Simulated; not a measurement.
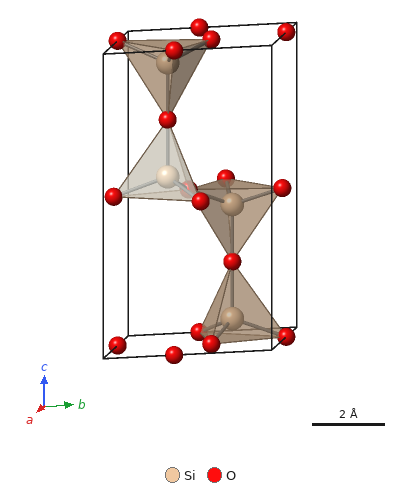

*The structure as given in the input (polyhedral view of the cell of the calculation, seen at an oblique angle; polyhedra are completed across the faces of the cell).*

Run report: SiO$_{2}$, geometry relaxation (part 1 of 2)

System: SiO$_{2}$ (P6₃22, 12 atoms in the cell).
Method: DFT LDA, scalar-relativistic, plane waves, PAW, no spin polarisation.

The structure derives from a Materials Project entry. It belongs to a series of runs on one base structure; here: the database's cell, atoms relaxed.

### The input
```yaml
crystal:
  lattice:
    - [5.0690738885, 0.0, 0.0]
    - [-2.5345369442, 4.3899467611, 0.0]
    - [0.0, 0.0, 8.55848854]
  atoms:
    - { symbol: Si, position: [0.66666667, 0.33333333, 0.9371258] }
    - { symbol: Si, position: [0.66666667, 0.33333333, 0.5628742] }
    - { symbol: Si, position: [0.33333333, 0.66666667, 0.0628742] }
    - { symbol: Si, position: [0.33333333, 0.66666667, 0.4371258] }
    - { symbol: O, position: [0.0, 0.42125874, 0.0] }
    - { symbol: O, position: [0.42125874, 0.42125874, 0.5] }
    - { symbol: O, position: [0.57874126, 0.0, 0.5] }
    - { symbol: O, position: [0.57874126, 0.57874126, 0.0] }
    - { symbol: O, position: [0.0, 0.57874126, 0.5] }
    - { symbol: O, position: [0.66666667, 0.33333333, 0.75] }
    - { symbol: O, position: [0.33333333, 0.66666667, 0.25] }
    - { symbol: O, position: [0.42125874, 0.0, 0.0] }
basis:
  ecutwfc: 420
kpoints:
  mp_grid: { grid: [6, 6, 4] }
hamiltonian:
  xc: lda
scf:
  occupations: { method: gaussian, width: 0.02 }
output:
  forces: true
  stress: true
  eigenvalues: true
relax:
  adjacent_minimum: "off"
  f_tol: 0.01
  max_steps: 40
```

Hardware: 2 threads of Arm Neoverse V2, 24 GiB of memory available, shared host.

Launched with:
```bash
dft run input.yaml --threads 2 --pin off --max-ram 5120MiB --backend cpu --events-out ev --progress --plain --runs-dir out
```

### What the program printed
```
Warning: output.stress: scf.convergence.dr2_threshold = 1e-7 eV (the SCF's general default) is looser than the 1.2e-9 eV advised for a printed stress (1e-10 eV for each atom of the cell: 12). What an SCF threshold leaves in a stress goes as its square root, and in the free energy as the threshold itself, and one threshold admits the most on a small cell: of the crystals measured, under no hybrid functional and no lock of the moments, on runs that ended without the residual-converged pass, on stresses that held no estimate of that error, the worst erred by over 100 MPa in a component at 1e-7 eV an atom and by under 5 at 1e-10. Every solve of this run answers to scf.convergence.dr2_threshold, and the tensor of one is reported: a single SCF on the reported geometry and on this run's grids (its basis.xc_grid and basis.ecutrho_ratio typed), with scf.convergence.dr2_threshold at 1.2e-9 eV or tighter, prints it and tightens no other solve. Else set scf.convergence.dr2_threshold to 1.2e-9 eV or tighter. The threshold is an SCF's pass mark: one that does not reach it within its budget of iterations ends unconverged, or closes short of it on a stop that the run arms, and scf.convergence.dr2_threshold's page says what that costs each kind of run
Engine: dft, aarch64-unknown-linux-gnu
Pseudopotentials: kind: paw
Pseudopotential: Si, paw, valence charge 4, recommended cutoff 420 eV (normal), Si.paw
Pseudopotential: O, paw, valence charge 6, recommended cutoff 420 eV (normal), O.paw
Functional definition: SPW92
  exchange = slater_x
  correlation = pw_c
Crystal: 12 atoms, lattice volume = 190.452 Å³
Basis set: ecut = 420 eV, 3755 PW (Γ)
Bands: 44, of which v1, the nominal top of the filled ones, is band 32 counted from 1 (31 counted from 0)
Symmetry: 12 space group operations
Space group: P6322 (ITA 182), of the structure as read, at distance tolerance 5.8e-5 Å
k-points: 21 of 144 (time reversal used)
Non-local potential: Si, projectors of the file, l = 0: 2, l = 1: 2, l = 2: 2
Non-local potential: O, projectors of the file, l = 0: 2, l = 1: 2, l = 2: 1
PAW form: soft (Blöchl's): semilocal exchange-correlation on the pseudo side does not see the compensation charge
PAW frozen core: Si, regenerated for the run's functional, and the local potential with it (the file was generated under x = pbe(κ = 0.804, μ = 0.2195149727645171), c = pbe(β = 0.06672455060314922))
PAW frozen core: O, regenerated for the run's functional, and the local potential with it (the file was generated under x = pbe(κ = 0.804, μ = 0.2195149727645171), c = pbe(β = 0.06672455060314922))
PAW one-centre angular grid: Si, 110 points (default); XC on 64 Gauss nodes
PAW one-centre angular grid: O, 110 points (default); XC on 64 Gauss nodes
Initial density: superposition of atomic densities (neutral atoms: chi_scale 0, normalization atom), corrected by the library's trained network
Initial wavefunctions: pseudopotential atomic-orbital guess
Functional: x = slater, c = lda
SCF iter   1: F=—  HF=-6890.737248 eV  |F-HF|=—  |Δ(HF+E_count)|=         —  Δρ=1.20e-2  dr2=2.42e-1  ethr=1.77e-3  ⟨swp⟩=8.0  Hψ=4924  notcnv=0  defer=13
preconditioner: auto → Resta (q_TF=auto, 2.275 Å⁻¹)  ε∞=2.8  [insulator: Δε(μ)=5.199 eV  Ē_g=16.183 eV  σ=0.020 eV  W_gap=1.00  n_scr=36 (ndim 8)  ℏωp=21.5 eV  f_vac=0.290  D(μ)=0.00/eV (n_scr^D=0)  ε∞_Penn≈2.8]
SCF iter   2: F=—  HF=-6890.668025 eV  |F-HF|=—  |Δ(HF+E_count)|=   6.92e-2  Δρ=3.20e-3  dr2=5.95e-3  ethr=3.77e-4  ⟨swp⟩=2.6  Hψ=1790  notcnv=0  defer=94
SCF iter   3: F=—  HF=-6890.666175 eV  |F-HF|=—  |Δ(HF+E_count)|=   1.85e-3  Δρ=1.38e-3  dr2=1.91e-3  ethr=9.30e-6  ⟨swp⟩=3.0  Hψ=1625  notcnv=0  defer=94
SCF iter   4: F=—  HF=-6890.665528 eV  |F-HF|=—  |Δ(HF+E_count)|=   6.47e-4  Δρ=5.66e-4  dr2=3.56e-4  ethr=2.98e-6  ⟨swp⟩=1.0  Hψ=830  notcnv=0  defer=94
SCF iter   5: F=—  HF=-6890.665426 eV  |F-HF|=—  |Δ(HF+E_count)|=   1.02e-4  Δρ=1.27e-4  dr2=2.21e-5  ethr=5.57e-7  ⟨swp⟩=2.0  Hψ=1299  notcnv=0  defer=94
SCF iter   6: F=-6890.665422 eV  HF=-6890.665422 eV  |F-HF|=4.14e-7  |Δ(HF+E_count)|=   4.64e-6  Δρ=2.10e-5  dr2=8.71e-7  ethr=3.91e-9  ⟨swp⟩=13.0  Hψ=5106  notcnv=0
SCF 1 converged in 6 iterations: F = -6890.665422 eV  dr2 = 8.71e-7
  greatest PAW one-centre occupation: 0.856 electrons in one spin orbital (limit 2), on the O atom at site 11 (counted from 0), in its partial waves of l = 0
relax step   1: F+E_penalty+E_count = -6890.66542218 eV  Δ(F+E_penalty+E_count) = +0.000e0 eV  max|allowed force component| = 5.787e-2 eV/Å  Δτ_max = 0.0000 Å  (6 SCF iters, dr2 threshold 2.50e-6 eV, accepted)
Initial density: handed on by an earlier stage of this run
Initial wavefunctions: those handed on with the density
iter 1 solved again at ethr=8.40e-8 eV; its pass at ethr=3.10e-3 eV (dr2=5.38e-5 eV) is discarded
SCF iter   1: F=—  HF=-6890.666005 eV  |F-HF|=—  |Δ(HF+E_count)|=         —  Δρ=2.08e-4  dr2=5.91e-5  ethr=8.40e-8  ⟨swp⟩=2.4  Hψ=2884  notcnv=0  defer=94
preconditioner: auto → Resta (q_TF=auto, 2.275 Å⁻¹)  ε∞=2.7  [insulator: Δε(μ)=5.386 eV  Ē_g=16.320 eV  σ=0.020 eV  W_gap=1.00  n_scr=36 (ndim 8)  ℏωp=21.5 eV  f_vac=0.280  D(μ)=0.00/eV (n_scr^D=0)  ε∞_Penn≈2.7]
SCF iter   2: F=—  HF=-6890.665985 eV  |F-HF|=—  |Δ(HF+E_count)|=   1.98e-5  Δρ=9.43e-5  dr2=1.30e-5  ethr=8.40e-8  ⟨swp⟩=2.9  Hψ=1598  notcnv=0  defer=94
SCF iter   3: F=—  HF=-6890.665980 eV  |F-HF|=—  |Δ(HF+E_count)|=   4.53e-6  Δρ=3.51e-5  dr2=1.51e-6  ethr=2.03e-8  ⟨swp⟩=2.1  Hψ=1319  notcnv=0  defer=94
SCF iter   4: F=-6890.665980 eV  HF=-6890.665980 eV  |F-HF|=4.12e-9  |Δ(HF+E_count)|=   3.91e-7  Δρ=7.37e-6  dr2=7.03e-8  ethr=3.27e-10  ⟨swp⟩=8.6  Hψ=4670  notcnv=0
SCF 2 converged in 4 iterations: F = -6890.665980 eV  dr2 = 7.03e-8
relax step   2: F+E_penalty+E_count = -6890.66597990 eV  Δ(F+E_penalty+E_count) = -5.577e-4 eV  max|allowed force component| = 5.042e-2 eV/Å  Δτ_max = 0.0017 Å  (4 SCF iters, dr2 threshold 2.09e-7 eV, accepted)
SCF iter   1: F=—  HF=-6890.669085 eV  |F-HF|=—  |Δ(HF+E_count)|=         —  Δρ=1.66e-3  dr2=3.99e-3  ethr=6.51e-5  ⟨swp⟩=3.8  Hψ=2327  notcnv=0  defer=92
preconditioner: auto → Resta (q_TF=auto, 2.275 Å⁻¹)  ε∞=2.7  [insulator: Δε(μ)=5.418 eV  Ē_g=16.361 eV  σ=0.020 eV  W_gap=1.00  n_scr=36 (ndim 8)  ℏωp=21.5 eV  f_vac=0.281  D(μ)=0.00/eV (n_scr^D=0)  ε∞_Penn≈2.7]
SCF iter   2: F=—  HF=-6890.667764 eV  |F-HF|=—  |Δ(HF+E_count)|=   1.32e-3  Δρ=7.89e-4  dr2=9.82e-4  ethr=6.24e-6  ⟨swp⟩=2.0  Hψ=1594  notcnv=0  defer=92
SCF iter   3: F=—  HF=-6890.667390 eV  |F-HF|=—  |Δ(HF+E_count)|=   3.74e-4  Δρ=3.15e-4  dr2=1.33e-4  ethr=1.53e-6  ⟨swp⟩=2.2  Hψ=1317  notcnv=0  defer=92
SCF iter   4: F=—  HF=-6890.667257 eV  |F-HF|=—  |Δ(HF+E_count)|=   1.33e-4  Δρ=6.83e-5  dr2=7.06e-6  ethr=2.08e-7  ⟨swp⟩=2.0  Hψ=1379  notcnv=0  defer=92
SCF iter   5: F=—  HF=-6890.667258 eV  |F-HF|=—  |Δ(HF+E_count)|=   9.89e-7  Δρ=2.97e-5  dr2=1.33e-6  ethr=1.10e-8  ⟨swp⟩=2.8  Hψ=1662  notcnv=0  defer=92
SCF iter   6: F=—  HF=-6890.667258 eV  |F-HF|=—  |Δ(HF+E_count)|=   7.42e-8  Δρ=1.15e-5  dr2=2.36e-7  ethr=2.08e-9  ⟨swp⟩=2.0  Hψ=1456  notcnv=0  defer=92
SCF iter   7: F=-6890.667258 eV  HF=-6890.667258 eV  |F-HF|=1.33e-8  |Δ(HF+E_count)|=   1.60e-7  Δρ=3.36e-6  dr2=2.08e-8  ethr=2.48e-10  ⟨swp⟩=12.1  Hψ=4351  notcnv=0
SCF 3 converged in 7 iterations: F = -6890.667258 eV  dr2 = 2.08e-8
  greatest PAW one-centre occupation: 0.856 electrons in one spin orbital (limit 2), on the O atom at site 6 (counted from 0), in its partial waves of l = 0
relax step   3: F+E_penalty+E_count = -6890.66725809 eV  Δ(F+E_penalty+E_count) = -1.278e-3 eV  max|allowed force component| = 1.300e-1 eV/Å  Δτ_max = 0.0142 Å  (7 SCF iters, dr2 threshold 1.59e-7 eV, accepted)
SCF iter   1: F=—  HF=-6890.667921 eV  |F-HF|=—  |Δ(HF+E_count)|=         —  Δρ=3.77e-4  dr2=1.76e-4  ethr=1.76e-6  ⟨swp⟩=2.9  Hψ=2246  notcnv=0  defer=92
preconditioner: auto → Resta (q_TF=auto, 2.275 Å⁻¹)  ε∞=2.7  [insulator: Δε(μ)=5.398 eV  Ē_g=16.347 eV  σ=0.020 eV  W_gap=1.00  n_scr=36 (ndim 8)  ℏωp=21.5 eV  f_vac=0.282  D(μ)=0.00/eV (n_scr^D=0)  ε∞_Penn≈2.7]
SCF iter   2: F=—  HF=-6890.667871 eV  |F-HF|=—  |Δ(HF+E_count)|=   4.92e-5  Δρ=1.58e-4  dr2=4.68e-5  ethr=2.75e-7  ⟨swp⟩=2.0  Hψ=1557  notcnv=0  defer=92
SCF iter   3: F=-6890.667851 eV  HF=-6890.667857 eV  |F-HF|=5.68e-6  |Δ(HF+E_count)|=   1.48e-5  Δρ=8.75e-5  dr2=1.17e-5  ethr=2.00e-8  ⟨swp⟩=11.1  Hψ=4447  notcnv=0
SCF 4 converged in 3 iterations: F = -6890.667851 eV  dr2 = 1.17e-5
  greatest PAW one-centre occupation: 0.856 electrons in one spin orbital (limit 2), on the O atom at site 8 (counted from 0), in its partial waves of l = 0
relax step   4: F+E_penalty+E_count = -6890.66785093 eV  Δ(F+E_penalty+E_count) = -5.928e-4 eV  max|allowed force component| = 1.123e-3 eV/Å  Δτ_max = 0.0024 Å  (3 SCF iters, dr2 threshold 1.28e-5 eV, accepted)
iter 1 solved again at ethr=1.82e-8 eV; its pass at ethr=3.10e-3 eV (dr2=1.17e-5 eV) is discarded
SCF iter   1: F=—  HF=-6890.667857 eV  |F-HF|=—  |Δ(HF+E_count)|=         —  Δρ=8.75e-5  dr2=1.17e-5  ethr=1.82e-8  ⟨swp⟩=1.0  Hψ=2352  notcnv=0
preconditioner: auto → Resta (q_TF=auto, 2.275 Å⁻¹)  ε∞=2.7  [insulator: Δε(μ)=5.399 eV  Ē_g=16.348 eV  σ=0.020 eV  W_gap=1.00  n_scr=36 (ndim 8)  ℏωp=21.5 eV  f_vac=0.282  D(μ)=0.00/eV (n_scr^D=0)  ε∞_Penn≈2.7]
SCF iter   2: F=—  HF=-6890.667854 eV  |F-HF|=—  |Δ(HF+E_count)|=   2.43e-6  Δρ=3.14e-5  dr2=3.15e-6  ethr=1.82e-8  ⟨swp⟩=2.1  Hψ=1347  notcnv=0
SCF iter   3: F=—  HF=-6890.667854 eV  |F-HF|=—  |Δ(HF+E_count)|=   5.65e-7  Δρ=2.04e-5  dr2=1.02e-6  ethr=4.93e-9  ⟨swp⟩=2.5  Hψ=1210  notcnv=0
SCF iter   4: F=-6890.667854 eV  HF=-6890.667854 eV  |F-HF|=1.71e-8  |Δ(HF+E_count)|=   1.11e-7  Δρ=2.86e-6  dr2=1.49e-8  ethr=1.56e-10  ⟨swp⟩=5.0  Hψ=4128  notcnv=0
SCF 5 converged in 4 iterations: F = -6890.667854 eV  dr2 = 1.49e-8
  greatest PAW one-centre occupation: 0.856 electrons in one spin orbital (limit 2), on the O atom at site 7 (counted from 0), in its partial waves of l = 0
relax step   5: F+E_penalty+E_count = -6890.66785352 eV  Δ(F+E_penalty+E_count) = -2.590e-6 eV  max|allowed force component| = 1.625e-3 eV/Å  Δτ_max = 0.0000 Å  (4 SCF iters, accepted)
```

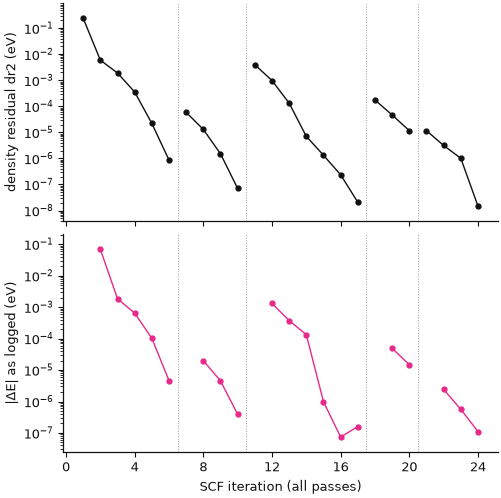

*Convergence of the self-consistent field: density residual dr2 and size of the energy change against the SCF iteration. The dotted lines part the SCF passes of the relaxation: geometry steps, rejected trials and re-solves on a re-selected basis.*

The 5 passes take 3 to 7 iterations each, 24 in all.

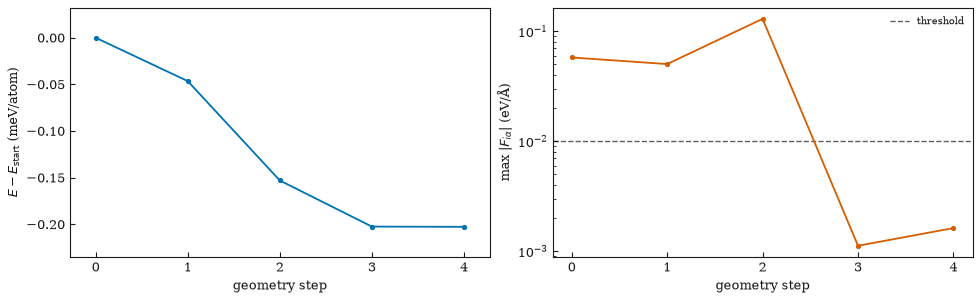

*Progress of the relaxation, step by step (the first geometry is step 0 here and step 1 in the log).*

The largest moves, 0.014 Å, are those of O5, O6, O7, O8, O9 and O12. Largest moves by element: O 0.014 Å, Si 0.001 Å. The cell doesn't change. The space group stays P6_322 (No. 182). After 4 geometry steps the energy has fallen by 0.2 meV per atom. Largest force component: 0.058 eV/Å at the start, 0.0016 eV/Å at the end. (Atoms are counted from 1 in the order of the input.)

Timing: the LDA relaxation behind this (12 atoms in its input) took 28 s of wall time on 2 threads of Arm Neoverse V2. The machine was shared, so the time is rough. The program was a development build.
